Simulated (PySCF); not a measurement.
**HNO (nitroxyl): PBE0/def2-TZVPPD**

What is the energy change on altering one bond length of HNO (nitroxyl) at PBE0/def2-TZVPPD? The job is set up through a Python script.

The calculation is run with PySCF 2.14.0.

2 further runs of the same task are left out: 2 set aside as unsound or not needed.

**The experiment to reproduce.**

NIST CCCBDB quotes, for the gas: dipole moment 1.67 D.

How close the calculation comes is told below.

### 1 The structure to begin with

HNO has 3 atoms, charge 0, and is taken as a singlet. SMILES: `N=O`. The coordinates come from a PBE0-D4/def2-TZVP relaxation.

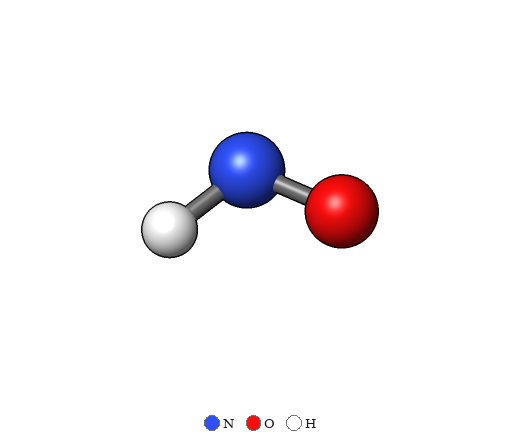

The structure, seen from a chosen angle (nitrogen blue, oxygen red, hydrogen white).

### 2 A single-point energy at PBE0/def2-TZVPPD

Input file job.py:

```python
from pyscf import gto, dft

system = gto.M(
    atom='''
N     -0.536115     0.591087    -0.221400
O      1.427310     0.750599     0.862660
H     -0.891195    -1.341668    -0.641279
''',
    verbose=3,
    charge=0,
    basis='def2-tzvppd',
    unit='bohr',
    max_memory=1860,
)

ks = dft.RKS(system)
ks.xc = 'pbe0'
ks.conv_tol = 1e-10
ks.grids.level = 5
ks.kernel()
if not ks.converged:
    ks = ks.newton().run(ks.mo_coeff, ks.mo_occ)

energy = ks.e_tot
print('E(%s) = %.9f' % ('PBE0', energy))
```

Command:

```bash
$ OMP_NUM_THREADS=1 python job.py
```

The program printed:

```text
converged SCF energy = -130.387618391166
E(PBE0) = -130.387618391
```

Wall time 6.6 s (1 thread of Arm Neoverse V1, shared host); peak memory 0.44 GiB.

### 3 The distorted shape at the same level

Input file geometry.xyz:

```xyz
3

N     -0.227324     0.619652    -0.050496
O      0.811676     0.704062     0.523164
H     -0.471600    -0.709980    -0.339350
```

Input file job.py:

```python
from pyscf import gto, dft

mol = gto.M(
    atom='geometry.xyz',
    basis='def2-tzvppd',
    max_memory=1860,
    charge=0,
    verbose=3,
    spin=0,
)

mf = dft.RKS(mol)
mf.xc = 'pbe0'
mf.grids.level = 5
mf.conv_tol = 1e-10
mf.kernel()
if not mf.converged:
    mf = mf.newton().run(mf.mo_coeff, mf.mo_occ)

e_final = mf.e_tot
print(f'total energy: {e_final:.8f} hartree')
```

Command:

```bash
$ OMP_NUM_THREADS=1 python job.py
```

The program printed:

```text
converged SCF energy = -130.359791102431
total energy: -130.35979110 hartree
```

Wall time 7.2 s (1 thread of Arm Neoverse V1, shared host); peak memory 0.44 GiB.

### 4 Outcome

At PBE0/def2-TZVPPD:

```
                                                         quantity          value
                                        first shape: total energy  -130.38762 Eh
                                       first shape: dipole moment         1.63 D
                                         first shape: HOMO energy       -7.11 eV
                                         first shape: LUMO energy       -2.82 eV
                                       first shape: HOMO–LUMO gap        4.29 eV
                                    distorted shape: total energy  -130.35979 Eh
                                   distorted shape: dipole moment         0.78 D
                                     distorted shape: HOMO energy       -7.23 eV
                                     distorted shape: LUMO energy       -3.03 eV
                                   distorted shape: HOMO–LUMO gap        4.20 eV
energy change with the N1–H3 bond stretched from 1.063 to 1.382 Å       0.757 eV
```

**Reading.** With the N1–H3 bond stretched from 1.063 to 1.382 Å the energy rises by 0.76 eV (73.1 kJ/mol). Mulliken charges (first shape) run from -0.19 on O2 to +0.15 on H3; in a basis this large or diffuse they mean little. The measured dipole moment is 1.67 D (NIST CCCBDB); the computed value is 0.04 D (2.4 %) too low.
